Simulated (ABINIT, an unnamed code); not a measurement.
The system is HfO2, space group Fm-3m.

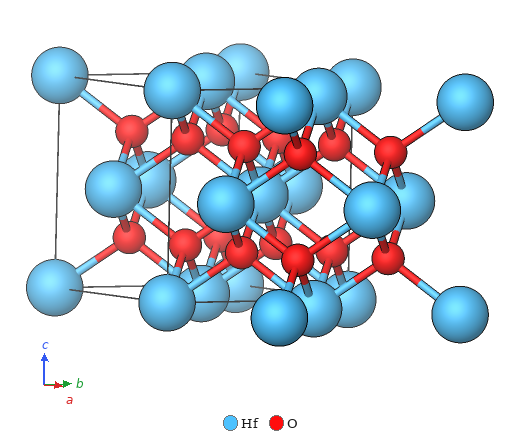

The structure (hafnium blue, oxygen red). 2×1×1 conventional cells are drawn. Some periodic images of atoms are drawn too.

The structure is cubic, space group Fm-3m (No. 225). The conventional cell has a = 4.997 Å, b = 4.997 Å, c = 4.997 Å, α = 90.00°, β = 90.00°, γ = 90.00°. Nearest to Hf lie 8 O at 2.16 Å. O has 4 Hf at 2.16 Å nearest. Farther neighbours and most contacts between anions are not listed.

```yaml
crystal:
  lattice:
    - [0.00000, 2.49833, 2.49833]
    - [2.49833, 0.00000, 2.49833]
    - [2.49833, 2.49833, 0.00000]
  atoms:
    - { symbol: Hf, position: [0.00000, 0.00000, 0.00000] }
    - { symbol: O, position: [0.25000, 0.25000, 0.25000] }
    - { symbol: O, position: [0.75000, 0.75000, 0.75000] }
```

Computed with the unnamed code: DFT LDA, scalar-relativistic, plane waves, norm-conserving pseudopotentials of its library (PseudoDojo's, some remade). Run with cutoff 1142.88 eV, 8×8×8 k-mesh, fixed occupations, PseudoDojo norm-conserving pseudopotentials potentials.

**Question.** Give the static dielectric tensor (ions relaxed, fixed cell) at this level of theory.

Cubic symmetry reduces a second-rank tensor to one number. Polar modes add to the electronic screening, so the static value lies above ε∞ (5.24 on average), here by 31.91. The static dielectric tensor (ions relaxed, fixed cell) is isotropic, 37.14.

Static dielectric tensor (ions relaxed, fixed cell):

```
37.14  0.00  0.00
 0.00 37.14  0.00
 0.00  0.00 37.14
```

The run (unnamed code, DFPT phonons, LDA, HfO2, 3 atoms, k-mesh 8×8×8, cutoff 1142.9 eV) took 24 s on 4 threads of Arm Neoverse V1, shared host.

[Host names and launcher messages were left out of these logs when they were recorded.]

[Logs are printed without paths, hosts, clocks, repeated set-up lines and the standing remarks that a program may print on its own settings, such as how far it seeks lower states.]

[Hosts, paths, dates, database ids (printed as entryN), source tags and the programs' standing remarks are cut or masked in the printed files.]
